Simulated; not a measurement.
# Spin-resolved density of states of MnO₂

MnO₂ in the trigonal space group P3̄m1, with a = 2.857 Å and c = 4.601 Å. Computed with r²SCAN+U (a plane-wave cutoff of 500 eV and 12 × 12 × 6 k-points); the density of states was taken on 18 × 18 × 10 k-points. An effective U acts on Mn d (1.9 eV). Moments: Mn 2.7 μB, on a single atom of the cell. Other orders can lie lower.

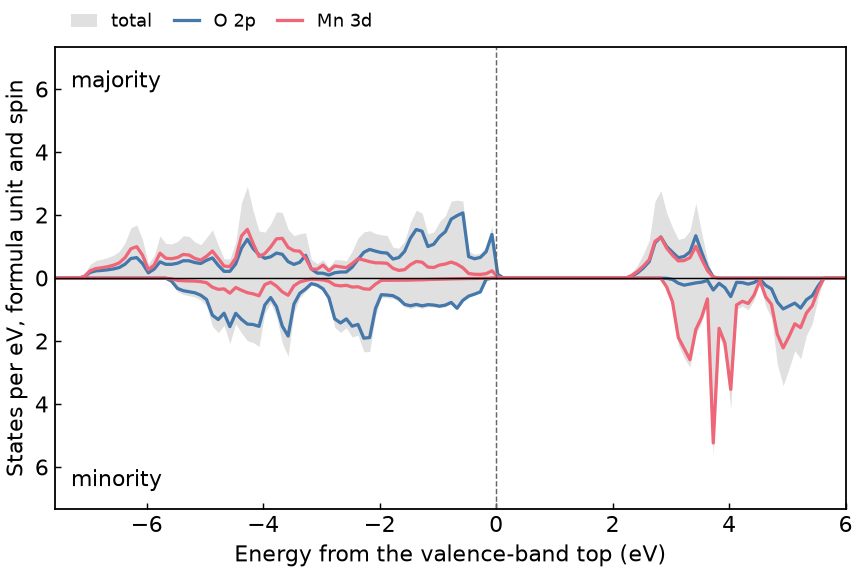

Filled majority states outnumber filled minority ones by 3.00 per formula unit: that is the net spin moment in μB. The gap is 2.3 eV wide, both spins counted. Averaged over filled and empty states, the Mn 3d states of the two spins are centred at −3.0 and 2.2 eV, an exchange splitting of 5.2 eV, to which U adds.

The run says nothing on whether this crystal structure is the stable one.

The run (SCF, fields at the nuclei and DOS, r2SCAN+U, spin-polarised, MnO2, 3 atoms, k-mesh 12×12×6, cutoff 500 eV, dense mesh 18×18×10) took 18 s on 4 threads of Arm Neoverse V2, shared host.
